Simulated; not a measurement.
**GeH₂+ (doublet): correlated methods under varied settings at angle H2–Ge1–H3 = 67.2°**

Aim: run GeH₂+ (doublet) at one geometry under a spread of methods, basis sets, frozen cores, active spaces and options, and see what each costs and gives.

Computed with an electronic-structure code, Gaussian basis. Level: the settings change from run to run.

## 1. What is computed

The geometry derives from a PBE0/def2-TZVP stationary point (not a proven minimum). One angle is set to the value named; bond lengths are kept. No spin-orbit coupling is included. The filled d shell of Ge may be among the frozen orbitals whatever the setting's name suggests; the logs give the count.

3 atoms, charge 1, spin multiplicity 2.

Atoms are counted from 1 here; the program's logs count them from 0.

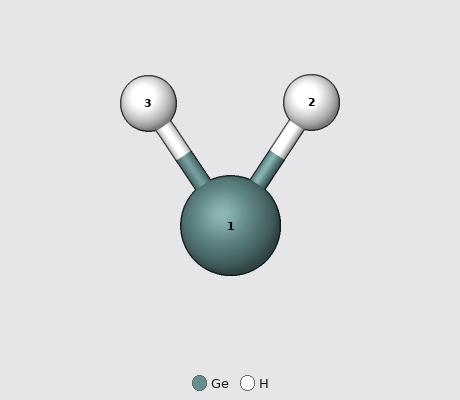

The structure; germanium teal, hydrogen white; atoms are numbered from 1 in the order of the file.

## 2. CCSD(T) on ROHF/def2-SVPD

The input, in.yaml:

```yaml
crystal:
  periodic: [false, false, false]
  atoms:
    - {symbol: Ge, position_ang: [0.000000, -0.034897, 0.000000]}
    - {symbol: H, position_ang: [0.000000, 1.257483, -0.858655]}
    - {symbol: H, position_ang: [0.000000, 1.257483, 0.858655]}
basis:
  gaussian: {orbitals: def2-SVPD}
total_charge: 1
magnetization: {spin_polarized: false, initial_magnetization: 1}
correlation: {method: ccsd_t, electrons: outside_noble_gas, diis_vectors: 1}
accuracy: high
scf: {lower_state_search: off}
```

Launch:

```sh
$ dft run in.yaml --threads 1 --pin off --events-out ev --progress --plain --max-ram 2393MiB
```

What it wrote, shortened:

```text
Functional definition: HF
  name "HF"
  cite "Fock, Z. Phys. 61, 126 (1930) doi:10.1007/BF01340294"
  parent pbe
[...]
978 factors; integrals over basis functions are off by at most 4.3e-9 eV
[...]
mean field -56486.77223310 eV, -2075.8505914570 hartree, gradient 5.3e-9 eV, S^2 0.750000; 0 other end points of the search recorded, 0 dependent functions left out
14 core orbitals not correlated: weight in the atoms' cores, before any rotation towards them, 1.000 or more for the frozen orbitals, at most 0.000 for the correlated occupied ones
reference -56486.77223310 eV, -2075.8505914570 hartree; 3, 2 occupied and 37, 38 virtual orbitals, 978 factors
second order -1.84679235 eV of doubles, -0.03762763 eV of singles
cycle   1  -2.28316339 eV  change   -4.0e-1 eV  update   5.6e-2
[...]
cycle  33  -2.48605909 eV  change   2.8e-10 eV  update  3.5e-10
perturbative correction -0.05721595 eV, -0.0021026474 hartree
Total energy: -56489.31550814 eV, -2075.9440550909 hartree
Checks for a lower state left out: stability, starts, cluster_reference, orbital_swaps, neighbouring_geometries, increment
```

It took 1.4 s on 1 thread of Intel Xeon 6975P-C, shared host.

From the report: correlation -2.5433 eV; T1 0.026; largest double amplitude 0.07.

## 3. NEVPT2(5,4)/def2-SVP

The input, in.yaml:

```yaml
crystal:
  periodic: [false, false, false]
  atoms:
    - {symbol: Ge, position_ang: [0.000000, -0.034897, 0.000000]}
    - {symbol: H, position_ang: [0.000000, 1.257483, -0.858655]}
    - {symbol: H, position_ang: [0.000000, 1.257483, 0.858655]}
basis:
  gaussian: {orbitals: def2-SVP}
total_charge: 1
magnetization: {spin_polarized: false, initial_magnetization: 1}
correlation: {method: sc_nevpt2, electrons: valence, active_space: {window: {electrons: 5, orbitals: 4}}}
output: {forces: true}
```

Same command.

What it wrote, shortened:

```text
Functional definition: HF
  name "HF"
  cite "Fock, Z. Phys. 61, 126 (1930) doi:10.1007/BF01340294"
  parent pbe
[...]
418 factors; integrals over basis functions are off by at most 2.1e-3 eV
[...]
mean field -56486.72194289 eV, -2075.8487433258 hartree, gradient 2.6e-6 eV, S^2 0.750000; 6 other end points of the search recorded, 0 dependent functions left out
reference -56486.72194289 eV, -2075.8487433258 hartree; 17, 16 occupied and 25, 26 virtual orbitals, 418 factors
state -56487.32197019 eV, -2075.8707939225 hartree
state -56487.32197019 eV, -2075.8707939225 hartree; corrected -56492.08139966 eV, -2076.0456997294 hartree
[...]
WARN: the results are in doubt because the forces break the atoms' symmetry
Total energy: -56492.08139966 eV, -2076.0456997294 hartree
Atom 0 at     0.000000    -0.034897     0.000000 Å, force     0.000000     2.094027     0.290603 eV/Å
Atom 1 at     0.000000     1.257483    -0.858655 Å, force    -0.000000    -0.828317    -2.611202 eV/Å
Atom 2 at     0.000000     1.257483     0.858655 Å, force    -0.000000    -1.265710     2.320598 eV/Å
Dipole moment:     0.000000    -0.057462    -0.011503 e Å
In doubt: the forces break the atoms' symmetry
```

It took 1.3 s on 1 thread of Intel Xeon 6975P-C, shared host.

From the report: 24 determinants; active occupations 2.00, 1.96, 1.01, 0.04. The program marks this result as in doubt; its last lines say why.

## 4. CCSDT on ROHF/def2-mTZVP

The input, in.yaml:

```yaml
crystal:
  periodic: [false, false, false]
  atoms:
    - {symbol: Ge, position_ang: [0.000000, -0.034897, 0.000000]}
    - {symbol: H, position_ang: [0.000000, 1.257483, -0.858655]}
    - {symbol: H, position_ang: [0.000000, 1.257483, 0.858655]}
basis:
  gaussian: {orbitals: def2-mTZVP}
total_charge: 1
magnetization: {spin_polarized: false, initial_magnetization: 1}
correlation: {method: ccsdt, electrons: outside_noble_gas, diis_vectors: 4}
accuracy: high
scf: {lower_state_search: full}
```

Same command.

What it wrote, shortened:

```text
Functional definition: HF
  name "HF"
  cite "Fock, Z. Phys. 61, 126 (1930) doi:10.1007/BF01340294"
  parent pbe
[...]
692 factors; integrals over basis functions are off by at most 4.4e-9 eV
[...]
mean field -56493.72753527 eV, -2076.1061940972 hartree, gradient 1.3e-8 eV, S^2 0.750000; 9 other end points of the search recorded, 0 dependent functions left out
[...]
determinant -56493.72753527 eV, -2076.1061940972 hartree, with singles and doubles -56495.86956495 eV, -2076.1849122361 hartree
determinant -56493.21340615 eV, -2076.0873002008 hartree, with singles and doubles -56495.60445436 eV, -2076.1751696017 hartree
determinant -56493.72753527 eV, -2076.1061940972 hartree, with singles and doubles -56495.86436420 eV, -2076.1847211122 hartree
determinant -56493.21340615 eV, -2076.0873002008 hartree, with singles and doubles -56495.59911208 eV, -2076.1749732766 hartree
[...]
14 core orbitals not correlated: weight in the atoms' cores, before any rotation towards them, 1.000 or more for the frozen orbitals, at most 0.000 for the correlated occupied ones
reference -56493.72753527 eV, -2076.1061940972 hartree; 3, 2 occupied and 25, 26 virtual orbitals, 692 factors
second order -1.51699233 eV of doubles, -0.03545672 eV of singles
cycle   1  -1.91419712 eV  change   -3.6e-1 eV  update   6.2e-2
[...]
cycle  25  -2.20333955 eV  change  -2.6e-10 eV  update  2.0e-10
Total energy: -56495.93087482 eV, -2076.1871653323 hartree
```

Wall time 3.5 s (1 thread of Intel Xeon 6975P-C, shared host).

From the report: correlation -2.2033 eV; T1 0.028; largest double amplitude 0.08.

## 5. CASSCF(1,8)/aug-cc-pVDZ

The input, in.yaml:

```yaml
crystal:
  periodic: [false, false, false]
  atoms:
    - {symbol: Ge, position_ang: [0.000000, -0.034897, 0.000000]}
    - {symbol: H, position_ang: [0.000000, 1.257483, -0.858655]}
    - {symbol: H, position_ang: [0.000000, 1.257483, 0.858655]}
basis:
  gaussian: {orbitals: aug-cc-pVDZ}
total_charge: 1
magnetization: {spin_polarized: false, initial_magnetization: 1}
correlation: {active_space: {window: {electrons: 1, orbitals: 8}, states: [{multiplicity: 2, weights: [0.5, 0.5]}], root: 1}}
accuracy: high
output: {forces: true}
```

The command is unchanged.

What it wrote, shortened:

```text
Functional definition: HF
  name "HF"
  cite "Fock, Z. Phys. 61, 126 (1930) doi:10.1007/BF01340294"
  parent pbe
[...]
1032 factors; integrals over basis functions are off by at most 4.4e-9 eV
[...]
mean field -56493.07508261 eV, -2076.0822169042 hartree, gradient 8.3e-8 eV, S^2 0.750000; 6 other end points of the search recorded, 0 dependent functions left out
reference -56493.07508261 eV, -2076.0822169042 hartree; 17, 16 occupied and 37, 38 virtual orbitals, 1032 factors
state -56493.04010043 eV, -2076.0809313328 hartree
state -56488.83174292 eV, -2075.9262770469 hartree
[...]
Total energy: -56488.83174292 eV, -2075.9262770469 hartree
Atom 0 at     0.000000    -0.034897     0.000000 Å, force     0.000000     3.860120    -0.000000 eV/Å
Atom 1 at     0.000000     1.257483    -0.858655 Å, force     0.000000    -1.930060    -4.062781 eV/Å
Atom 2 at     0.000000     1.257483     0.858655 Å, force    -0.000000    -1.930060     4.062781 eV/Å
Dipole moment:     0.000000    -0.229194     0.000000 e Å
```

It took 3.9 s on 1 thread of Intel Xeon 6975P-C, shared host.

From the report: 8 determinants; active occupations (of the averaged states) 0.50, 0.50, 0.00, 0.00, 0.00, 0.00, 0.00, 0.00.

## 6. CCSDT(Q)/B on ROHF/aug-cc-pVDZ

Changes to in.yaml since step 5:

```diff
@@ -10,4 +10,3 @@
 magnetization: {spin_polarized: false, initial_magnetization: 1}
-correlation: {active_space: {window: {electrons: 1, orbitals: 8}, states: [{multiplicity: 2, weights: [0.5, 0.5]}], root: 1}}
-accuracy: high
+correlation: {method: ccsdt_q_b, electrons: outside_noble_gas, diis_vectors: 1}
 output: {forces: true}
```

Same command.

What it wrote, shortened:

```text
Functional definition: HF
  name "HF"
  cite "Fock, Z. Phys. 61, 126 (1930) doi:10.1007/BF01340294"
  parent pbe
[...]
953 factors; integrals over basis functions are off by at most 2.6e-7 eV
[...]
mean field -56493.07508255 eV, -2076.0822169023 hartree, gradient 2.8e-6 eV, S^2 0.750000; 6 other end points of the search recorded, 0 dependent functions left out
[...]
determinant -56493.07508255 eV, -2076.0822169023 hartree, with singles and doubles -56495.57401842 eV, -2076.1740511013 hartree
determinant -56492.60298360 eV, -2076.0648675856 hartree, with singles and doubles -56495.30258411 eV, -2076.1640760747 hartree
determinant -56493.07508255 eV, -2076.0822169023 hartree, with singles and doubles -56495.56488738 eV, -2076.1737155420 hartree
determinant -56492.60298360 eV, -2076.0648675856 hartree, with singles and doubles -56495.28991555 eV, -2076.1636105136 hartree
14 core orbitals not correlated: weight in the atoms' cores, before any rotation towards them, 1.000 or more for the frozen orbitals, at most 0.000 for the correlated occupied ones
reference -56493.07508255 eV, -2076.0822169023 hartree; 3, 2 occupied and 37, 38 virtual orbitals, 953 factors
second order -1.83983739 eV of doubles, -0.03875712 eV of singles
cycle   1  -2.28461740 eV  change   -4.1e-1 eV  update   5.9e-2
[...]
cycle  18  -2.56420286 eV  change   -1.0e-8 eV  update   5.2e-7
perturbative correction -0.00107315 eV, -0.0000394375 hartree
[...]
Total energy: -56495.64035857 eV, -2076.1764890569 hartree
Atom 0 at     0.000000    -0.034897     0.000000 Å, force     0.000000     1.407126    -0.000000 eV/Å
Atom 1 at     0.000000     1.257483    -0.858655 Å, force    -0.000000    -0.703563    -2.674421 eV/Å
Atom 2 at     0.000000     1.257483     0.858655 Å, force     0.000000    -0.703563     2.674421 eV/Å
Dipole moment:    -0.000000    -0.075124    -0.000000 e Å
```

Run time: 30 s. Hardware: 1 thread of Intel Xeon 6975P-C, shared host; peak memory 0.85 GiB.

From the report: correlation -2.5653 eV; T1 0.027; largest double amplitude 0.06.

## 7. All runs side by side

Where basis and cores are those of an earlier FCI/aug-cc-pVDZ run (-56495.6394 eV), and the state is the same kind, the miss against it is given. † marks a result that the program doubts.

| level | correlated | functions | energy (eV) | from FCI (meV) | time |
| --- | --- | --- | --- | --- | --- |
| CCSD(T) on ROHF/def2-SVPD | outside noble gas | 54 | -56489.3155 |  | 1.4 s |
| NEVPT2(5,4)/def2-SVP † | valence | 42 | -56492.0814 |  | 1.3 s |
| CCSDT on ROHF/def2-mTZVP | outside noble gas | 42 | -56495.9309 |  | 3.5 s |
| CASSCF(1,8)/aug-cc-pVDZ (excited root 1 of an average) |  | 54 | -56488.8317 |  | 3.9 s |
| CCSDT(Q)/B on ROHF/aug-cc-pVDZ | outside noble gas | 54 | -56495.6404 | -1.0 | 30 s |

## 8. What came out

```
quantity                                 value
    runs                                     5
quickest         NEVPT2(5,4)/def2-SVP †, 1.3 s
 slowest  CCSDT(Q)/B on ROHF/aug-cc-pVDZ, 30 s
```

**Reading.** Total energies in different bases, with other cores or another treatment of relativity can't be set against each other. CCSDT(Q)/B on ROHF/aug-cc-pVDZ took 23 times as long as NEVPT2(5,4)/def2-SVP †; the jobs differ in more than the method.
